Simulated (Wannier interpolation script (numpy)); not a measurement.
# The intrinsic spin Hall effect of PtAu

PtAu in the hexagonal space group P6̄m2, with a = 2.799 Å and c = 4.837 Å. The sum runs over 84 × 84 × 42 k-points of a Wannier model, built from a PBE run with spin–orbit coupling in the unnamed code on 6 × 6 × 3 points, with Fermi occupations at 300 K. Here σ^z_xy means spin along z carried along x by a field along y, in units of (ħ/e) S/cm; papers that use ħ/2e print twice the number. Here x lies along a and z along c.

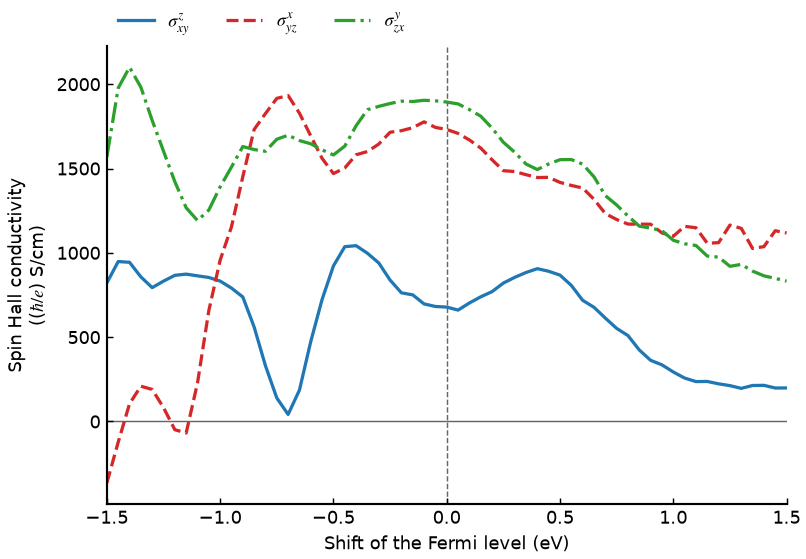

The component σ^z_xy of the neutral crystal, at zero shift, is 678 (ħ/e) S/cm. Within 0.1 eV to either side it stays between 660 and 702 (ħ/e) S/cm. σ^z_xy keeps its sign over the range shown. σ^z_xy lies farthest from zero at −0.40 eV, with 1040 (ħ/e) S/cm. Other potentials or Wannier functions can move such values by a tenth or more. Small kinks in the curve can come from the finite mesh. The other components shown are σ^x_yz = 1730 and σ^y_zx = 1890 (ħ/e) S/cm at the Fermi level, so the response depends on how spin and current lie to the crystal axes. The horizontal axis shifts the Fermi level through fixed bands, a rough stand-in for doping or alloying. This is the intrinsic part alone; skew scattering and side jump are left out. The structure is taken as given: this run doesn't tell whether it is the form that the compound takes at room conditions.

Values given without a source come from calculations.

Run time: 82 s on 4 threads of Intel Xeon Platinum 8488C (Sapphire Rapids), shared host (Wannier interpolation script, sums over meshes up to 84×84×42, PBE, spin-orbit, PtAu, 2 atoms, k-mesh 6×6×3, cutoff 420 eV). The earlier runs whose files it reads are not counted.
